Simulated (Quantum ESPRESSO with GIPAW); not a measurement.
# GeF₂: ¹⁹F shift tensor and powder pattern

GeF₂ in the orthorhombic space group P2₁2₁2₁. GIPAW with PBEsol, as programmed for Quantum ESPRESSO, gave the shielding tensors, after the atoms had been relaxed in the given cell. The plot shows what one of the F sites, F(1), would give in a powder that doesn't spin, from the shielding tensor alone; couplings to other nuclei are left out, and 6.6 ppm of broadening is added. No reference line is used, so all values count from the isotropic shift.

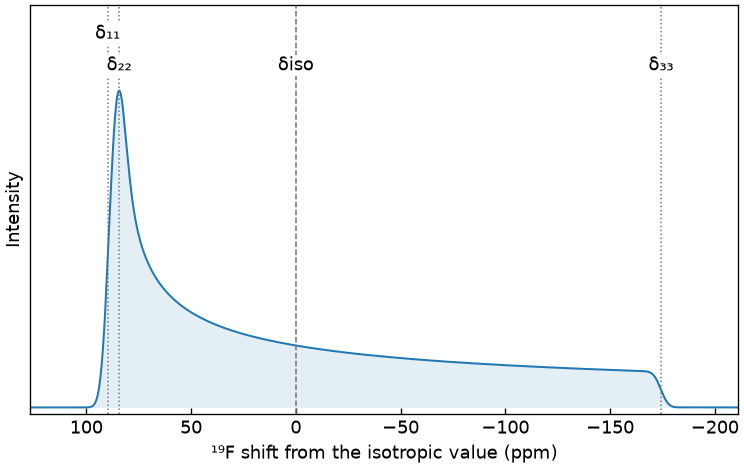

F(1) has one Ge at 1.89 Å. The pattern begins at δ₁₁ = 89.9 ppm, peaks at δ₂₂ = 84.4 ppm and ends at δ₃₃ = −174.3 ppm: the shifts with the field along each of the tensor's own axes. The span is 264.2 ppm. Fast spinning at the magic angle would gather all this into one line at zero, the mean of the three.

Values given without a source come from calculations.

Measured cost of this study's runs, whether or not they are used above (PBEsol, GeF2, 12 atoms, k-mesh 4×4×2, cutoff 55 Ry), all on 4 MPI ranks of Arm Neoverse V2, shared host:

| program | run | wall time |
| --- | --- | --- |
| Quantum ESPRESSO | SCF | 26 s |
| Quantum ESPRESSO's gipaw.x | NMR shieldings | 4.5 min |

Each time is that of one step. Some steps read the files of earlier runs, which need not all be listed here.

[This study's Quantum ESPRESSO runs used a patched development version (8.0dev).]
